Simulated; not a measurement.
# LaNbO4 (C2/c): the host for defect calculations, part 2 of 3

Aim: the runs on the perfect crystal LaNbO4 (C2/c) that a defect calculation needs first.

Plane-wave PAW DFT, LDA; single point of the host's primitive cell on a dense mesh (the session's first sound run).

So far: The structure; Primitive cell on a dense mesh; Self-consistent run.

### 4. Defect free supercell relaxed from its symmetric sites

This cell, the one that will hold the defects, is built from the relaxed host. Its coarser k-points can move the atoms a little, so it is relaxed from the symmetric sites, as the reference for the test of stability.

This step: plane-wave PAW DFT, LDA; relaxation of the defect-free supercell from its symmetric sites.

Input file pristine.symmetric/input.yaml:

```yaml
crystal:
  lattice:
    - [3.5788234939, -5.6333765763, 0.0346514914]
    - [3.5788234939, 5.6333765763, 0.0346514914]
    - [-6.599371773, 0.0, 7.7802319265]
  atoms:
    - { symbol: La, position: [0.6314515969, 0.3685484031, 0.375] }
    - { symbol: La, position: [0.3685484031, 0.6314515969, 0.125] }
    - { symbol: Nb, position: [0.098126529, 0.901873471, 0.375] }
    - { symbol: Nb, position: [0.901873471, 0.098126529, 0.125] }
    - { symbol: O, position: [0.7984677505, 0.7375102985, 0.1509928428] }
    - { symbol: O, position: [0.2624897015, 0.2015322495, 0.0990071572] }
    - { symbol: O, position: [0.2015322495, 0.2624897015, 0.3490071572] }
    - { symbol: O, position: [0.7375102985, 0.7984677505, 0.4009928428] }
    - { symbol: O, position: [0.0562581493, 0.6451411214, 0.4190070806] }
    - { symbol: O, position: [0.3548588786, 0.9437418507, 0.3309929194] }
    - { symbol: O, position: [0.9437418507, 0.3548588786, 0.0809929194] }
    - { symbol: O, position: [0.6451411214, 0.0562581493, 0.1690070806] }
    - { symbol: La, position: [0.6314515969, 0.3685484031, 0.875] }
    - { symbol: La, position: [0.3685484031, 0.6314515969, 0.625] }
    - { symbol: Nb, position: [0.098126529, 0.901873471, 0.875] }
    - { symbol: Nb, position: [0.901873471, 0.098126529, 0.625] }
    - { symbol: O, position: [0.7984677505, 0.7375102985, 0.6509928428] }
    - { symbol: O, position: [0.2624897015, 0.2015322495, 0.5990071572] }
    - { symbol: O, position: [0.2015322495, 0.2624897015, 0.8490071572] }
    - { symbol: O, position: [0.7375102985, 0.7984677505, 0.9009928428] }
    - { symbol: O, position: [0.0562581493, 0.6451411214, 0.9190070806] }
    - { symbol: O, position: [0.3548588786, 0.9437418507, 0.8309929194] }
    - { symbol: O, position: [0.9437418507, 0.3548588786, 0.5809929194] }
    - { symbol: O, position: [0.6451411214, 0.0562581493, 0.6690070806] }
basis:
  ecutwfc: 420
  xc_grid: 2
hamiltonian:
  xc: lda
kpoints:
  mp_grid: { grid: [1, 1, 1] }
scf:
  occupations: { method: fermi_dirac, width: 0.01 }
  max_iter: 80
output:
  forces: true
relax:
  f_tol: 0.01
  max_steps: 60
  escape_saddle: false
checkpoint:
  write: "../pristine.symmetric.run"
  compress: false
  write_wavefunctions: false
  write_every: 100000
```

The run is started by

```console
$ dft run input.yaml --threads 4 --pin off --max-ram 7536MiB --backend cpu --events-out ev --progress --plain --runs-dir out
```

Numbers of over 12 decimals in the logs are rounded to 6 here.

What it wrote:

```text
[... repeated set-up lines and file paths are left out, and long positions are rounded to six places ...]
[...]
Crystal: 24 atoms, lattice volume = 316.289 Å³
Basis set: ecut = 420 eV, 6147 PW (Γ), exchange–correlation on 90×90×144 points (8 copies of the dense FFT grid, shifted against one another)
Bands: 120, of which v1, the nominal top of the filled ones, is band 96 counted from 1 (95 counted from 0)
Symmetry: 8 space group operations
[...]
k-points: 1
[...]
SCF iter   1: F=—  HF=-50995.178396 eV  |F-HF|=—  |Δ(HF+E_count)|=         —  Δρ=1.66e-2  dr2=7.60e-1  ethr=1.77e-3  ⟨swp⟩=7.0  Hψ=505  notcnv=0
[...]
SCF iter   7: F=-50994.995443 eV  HF=-50994.995443 eV  |F-HF|=6.21e-8  |Δ(HF+E_count)|=   1.07e-6  Δρ=1.50e-5  dr2=8.69e-7  ethr=1.30e-9  ⟨swp⟩=3.0  Hψ=437  notcnv=0
SCF 1 converged in 7 iterations: F = -50994.995443 eV  dr2 = 8.69e-7
[...]
relax step   1: F+E_penalty+E_count = -50994.99544347 eV  Δ(F+E_penalty+E_count) = +0.000e0 eV  max|allowed force component| = 5.796e-1 eV/Å  Δτ_max = 0.0000 Å  (7 SCF iters, dr2 threshold 2.50e-6 eV, accepted)
[... the SCF cycles and remarks between the steps are left out from here to the last step ...]
relax step   2: F+E_penalty+E_count = -50995.20467534 eV  Δ(F+E_penalty+E_count) = -2.092e-1 eV  max|allowed force component| = 6.290e-1 eV/Å  Δτ_max = 0.1798 Å  (6 SCF iters, dr2 threshold 2.10e-5 eV, accepted)
relax step   3: F+E_penalty+E_count = -50995.34864921 eV  Δ(F+E_penalty+E_count) = -1.440e-1 eV  max|allowed force component| = 2.020e-1 eV/Å  Δτ_max = 0.0510 Å  (6 SCF iters, dr2 threshold 2.47e-5 eV, accepted)
relax step   4: F+E_penalty+E_count = -50995.35522759 eV  Δ(F+E_penalty+E_count) = -6.578e-3 eV  max|allowed force component| = 1.540e-1 eV/Å  Δτ_max = 0.0058 Å  (5 SCF iters, dr2 threshold 4.21e-6 eV, accepted)
relax step   5: F+E_penalty+E_count = -50995.35860873 eV  Δ(F+E_penalty+E_count) = -3.381e-3 eV  max|allowed force component| = 3.207e-2 eV/Å  Δτ_max = 0.0067 Å  (5 SCF iters, dr2 threshold 2.45e-6 eV, accepted)
relax step   6: F+E_penalty+E_count = -50995.35892150 eV  Δ(F+E_penalty+E_count) = -3.128e-4 eV  max|allowed force component| = 1.048e-2 eV/Å  Δτ_max = 0.0018 Å  (6 SCF iters, accepted)
SCF iter   1: F=—  HF=-50995.358816 eV  |F-HF|=—  |Δ(HF+E_count)|=         —  Δρ=3.88e-4  dr2=2.24e-4  ethr=5.99e-6  ⟨swp⟩=3.0  Hψ=205  notcnv=0  defer=16
[...]
SCF iter   6: F=-50995.359034 eV  HF=-50995.359034 eV  |F-HF|=6.56e-8  |Δ(HF+E_count)|=   6.26e-9  Δρ=4.83e-6  dr2=7.86e-8  ethr=5.21e-11  ⟨swp⟩=4.0  Hψ=411  notcnv=0
SCF 7 converged in 6 iterations: F = -50995.359034 eV  dr2 = 7.86e-8
relax step   7: F+E_penalty+E_count = -50995.35903377 eV  Δ(F+E_penalty+E_count) = -1.123e-4 eV  max|allowed force component| = 6.873e-3 eV/Å  Δτ_max = 0.0035 Å  (6 SCF iters, accepted)
SCF converged after 6 iterations
Free energy (F): -50995.359034 eV
[...]
Internal energy: -50995.359034 eV  (E = F + TS)
E sigma→0 (E₀):  -50995.359034 eV
Fermi energy:    11.176126 eV
[...]
--- Forces (eV/Å), atoms counted from 1 ---
  atom   1  La    -0.00000000     0.00503081     0.00000000
  atom   2  La    -0.00000000    -0.00503081    -0.00000000
  atom   3  Nb    -0.00000000     0.00010617    -0.00000000
  atom   4  Nb     0.00000000    -0.00010617     0.00000000
  atom   5  O     -0.00004721    -0.00434664    -0.00687254
  atom   6  O      0.00004721    -0.00434664     0.00687254
  atom   7  O      0.00004721     0.00434664     0.00687254
  atom   8  O     -0.00004721     0.00434664    -0.00687254
  atom   9  O     -0.00241597    -0.00329097    -0.00072827
  atom  10  O      0.00241597    -0.00329097     0.00072827
  atom  11  O      0.00241597     0.00329097     0.00072827
  atom  12  O     -0.00241597     0.00329097    -0.00072827
  atom  13  La    -0.00000000     0.00503081     0.00000000
  atom  14  La    -0.00000000    -0.00503081    -0.00000000
  atom  15  Nb    -0.00000000     0.00010617     0.00000000
  atom  16  Nb     0.00000000    -0.00010617    -0.00000000
  atom  17  O     -0.00004721    -0.00434664    -0.00687254
  atom  18  O      0.00004721    -0.00434664     0.00687254
  atom  19  O      0.00004721     0.00434664     0.00687254
  atom  20  O     -0.00004721     0.00434664    -0.00687254
  atom  21  O     -0.00241597    -0.00329097    -0.00072827
  atom  22  O      0.00241597    -0.00329097     0.00072827
  atom  23  O      0.00241597     0.00329097     0.00072827
  atom  24  O     -0.00241597     0.00329097    -0.00072827
  max |Σ_I F_I| component: 4.34e-19 eV/Å
--- Relaxed structure (7 steps of the walk, 7 accepted, 0 SCFs on fresh bases) ---
  F+E_penalty+E_count = -50995.35903377 eV   max|allowed force component| = 6.873e-3 eV/Å
  atoms:
    - { symbol: La, position: [0.630103, 0.369897, 0.375000] }
    - { symbol: La, position: [0.369897, 0.630103, 0.125000] }
    - { symbol: Nb, position: [0.097930, 0.902070, 0.375000] }
    - { symbol: Nb, position: [0.902070, 0.097930, 0.125000] }
    - { symbol: O, position: [0.796587, 0.729931, 0.150171] }
    - { symbol: O, position: [0.270069, 0.203413, 0.099829] }
    - { symbol: O, position: [0.203413, 0.270069, 0.349829] }
    - { symbol: O, position: [0.729931, 0.796587, 0.400171] }
    - { symbol: O, position: [0.070668, 0.666539, 0.435696] }
    - { symbol: O, position: [0.333461, 0.929332, 0.314304] }
    - { symbol: O, position: [0.929332, 0.333461, 0.064304] }
    - { symbol: O, position: [0.666539, 0.070668, 0.185696] }
    - { symbol: La, position: [0.630103, 0.369897, 0.875000] }
    - { symbol: La, position: [0.369897, 0.630103, 0.625000] }
    - { symbol: Nb, position: [0.097930, 0.902070, 0.875000] }
    - { symbol: Nb, position: [0.902070, 0.097930, 0.625000] }
    - { symbol: O, position: [0.796587, 0.729931, 0.650171] }
    - { symbol: O, position: [0.270069, 0.203413, 0.599829] }
    - { symbol: O, position: [0.203413, 0.270069, 0.849829] }
    - { symbol: O, position: [0.729931, 0.796587, 0.900171] }
    - { symbol: O, position: [0.070668, 0.666539, 0.935696] }
    - { symbol: O, position: [0.333461, 0.929332, 0.814304] }
    - { symbol: O, position: [0.929332, 0.333461, 0.564304] }
    - { symbol: O, position: [0.666539, 0.070668, 0.685696] }
```

Wall time 2.5 s (4 threads of AMD EPYC 9R45, shared host); peak memory 0.54 GiB.

Relaxation path:

| step | energy less that of the first step (eV) | largest force component (eV/Å) |
| --- | --- | --- |
| 1 | 0.0000 | 0.5796 |
| 2 | -0.2092 | 0.6290 |
| 3 | -0.3532 | 0.2020 |
| 4 | -0.3598 | 0.1540 |
| 5 | -0.3632 | 0.0321 |
| 6 | -0.3635 | 0.0105 |
| 7 | -0.3636 | 0.0069 |

Forces are held to the 8 operations that the run works with; a distortion that breaks them can't arise in this run.

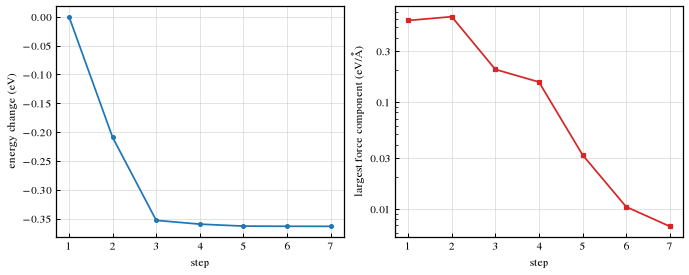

Energy and largest force along the relaxation.

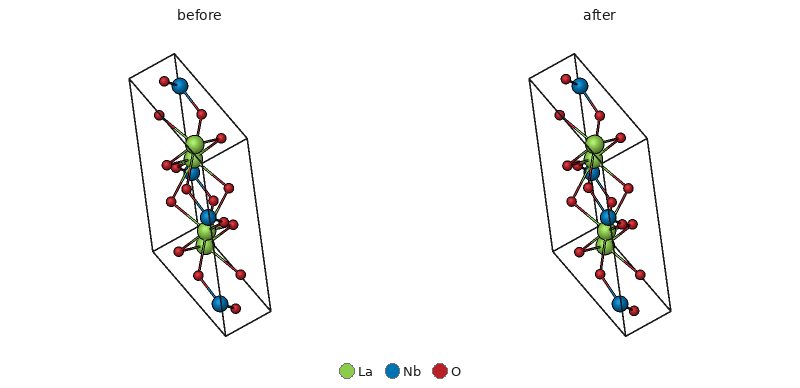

The structure before and after the relaxation, drawn at the same scale.

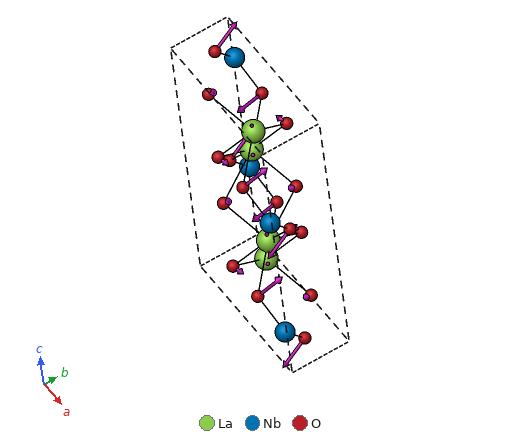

Displacements in the relaxation, exaggerated; the longest in the cell stands for 0.14 Å.

The atoms that moved most (Å):

| atom | dx | dy | dz | length |
| --- | --- | --- | --- | --- |
| O10 | -0.018 | 0.039 | -0.131 | 0.138 |
| O21 | 0.018 | 0.039 | 0.131 | 0.138 |
| O9 | 0.018 | 0.039 | 0.131 | 0.138 |
| O12 | 0.018 | -0.039 | 0.131 | 0.138 |
| O11 | -0.018 | -0.039 | -0.131 | 0.138 |
| O24 | 0.018 | -0.039 | 0.131 | 0.138 |
| O22 | -0.018 | 0.039 | -0.131 | 0.138 |
| O23 | -0.018 | -0.039 | -0.131 | 0.138 |

Final coordinates:

```xyz
24
Lattice="3.5788 -5.6334 0.0347 3.5788 5.6334 0.0347 -6.5994 0.0000 7.7802" Properties=species:S:1:pos:R:3 pbc="T T T"
La    1.1041   -1.4658    2.9522
La    2.7539    1.4658    1.0072
Nb    1.1041    4.5300    2.9522
Nb    2.7539   -4.5300    1.0072
O     4.4721   -0.3755    1.2213
O     1.0357   -0.3755    0.7931
O    -0.6141    0.3755    2.7382
O     2.8223    0.3755    3.1663
O    -0.2370    3.3568    3.4154
O     2.4451    3.3568    2.4891
O     4.0949   -3.3568    0.5441
O     1.4129   -3.3568    1.4703
La   -2.1956   -1.4658    6.8424
La   -0.5458    1.4658    4.8973
Nb   -2.1956    4.5300    6.8424
Nb   -0.5458   -4.5300    4.8973
O     1.1724   -0.3755    5.1114
O    -2.2640   -0.3755    4.6832
O    -3.9138    0.3755    6.6283
O    -0.4774    0.3755    7.0564
O    -3.5367    3.3568    7.3055
O    -0.8546    3.3568    6.3792
O     0.7953   -3.3568    4.4342
O    -1.8868   -3.3568    5.3604
```

The relaxation ends 15 meV an atom lower, with a largest force component of 0.0069 eV/Å.

[end of part 2 of 3]

[Logs are printed without paths, hosts, clocks, repeated set-up lines and the standing remarks that a program may print on its own settings, such as how far it seeks lower states.]

[Hosts, paths, dates, database ids (printed as entryN), source tags and the programs' standing remarks are cut or masked in the printed files.]

[Runs of the host that timed out are not shown.]

[For some hosts the program warned that the k-mesh of the response run may be too coarse for force constants and the static dielectric constant; such warnings are not always shown.]
